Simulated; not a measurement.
TaC (Fm-3m): the Drude term of Re ε in the infrared

Re ε of TaC (Fm-3m) at low photon energies is read from one computed spectrum; the carriers' damping was typed as γ = 0.03 eV.

The structure is cubic, space group Fm-3m (No. 225). Conventional cell: a = 4.446 Å, b = 4.446 Å, c = 4.446 Å, α = 90.00°, β = 90.00°, γ = 90.00°. Around Ta on site a lie 6 C at 2.22 Å. C on site b is surrounded by 6 Ta at 2.22 Å.

Method: PBE, independent particles, k-mesh 14×14×14 with interpolation inside its cells, Gaussian parameter 0.15 eV.

Launch of the response step: `dft run input.yaml --threads 4 --pin off --max-ram 8192MiB --backend cpu --events-out ev --progress --plain --runs-dir out`. The run took 4 s, on 4 threads of Intel(R) Xeon(R) Platinum 8559C (Emerald Rapids), with other jobs on the host.

```
photon energy E (eV)  wavelength (µm)     Re ε
                0.25             4.96  -1057.2
                0.30             4.13   -729.3
                0.35             3.54   -530.7
                0.40             3.10   -401.8
                0.50             2.48   -252.3
                0.60             2.07   -174.5
                0.70             1.77        ?
```

A Drude term over a constant background gives Re ε = ε_b − ωp²/(E² + γ²), linear in 1/(E² + γ²).

Working, on the rows shown:

| x = 1/(E² + γ²) (eV⁻²) | y = Re ε |
| --- | --- |
| 15.7729 | -1057.2 |
| 11.0011 | -729.3 |
| 8.10373 | -530.7 |
| 6.21504 | -401.8 |
| 3.98565 | -252.3 |
| 2.77085 | -174.5 |

Means: x̄ = 7.9749, ȳ = -524.3. Σ(x − x̄)(y − ȳ) = -7898, Σ(x − x̄)² = 116.1. Slope = -7898 / 116.1 = -68.04; intercept = ȳ − slope · x̄ = 18.307. The line misses the rows shown by at most 4.3.

Fill in the last column of the withheld row.

At x = 2.0371 the line gives y = -120.29. The run gave -127.4, so the extrapolation is off by 7.1, 0.8 % of the range in the table.

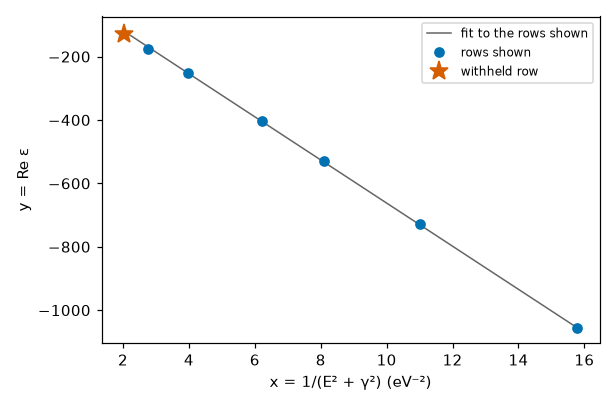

Refitted with all rows, the slope is -67.79 and the intercept 15.53. These give ωp = √(−slope) = 8.23 eV, against 8.31 eV from the program's Fermi-surface sum, and an intercept of 15.5. Taking the program's Drude term off the rows leaves 31 at the lowest energy and 13 at the highest, so the background isn't constant: interband transitions lie in or near the window, and neither fitted number can be trusted. The cell comes from an older database entry, whose edges can be off by a per cent or so. The values come from a sum over the points of one k-mesh and carry its error, which is largest for Fermi-surface quantities. Spin-orbit coupling is left out.

[Logs are printed without paths, hosts, clocks, repeated set-up lines and the standing remarks that a program may print on its own settings, such as how far it seeks lower states.]
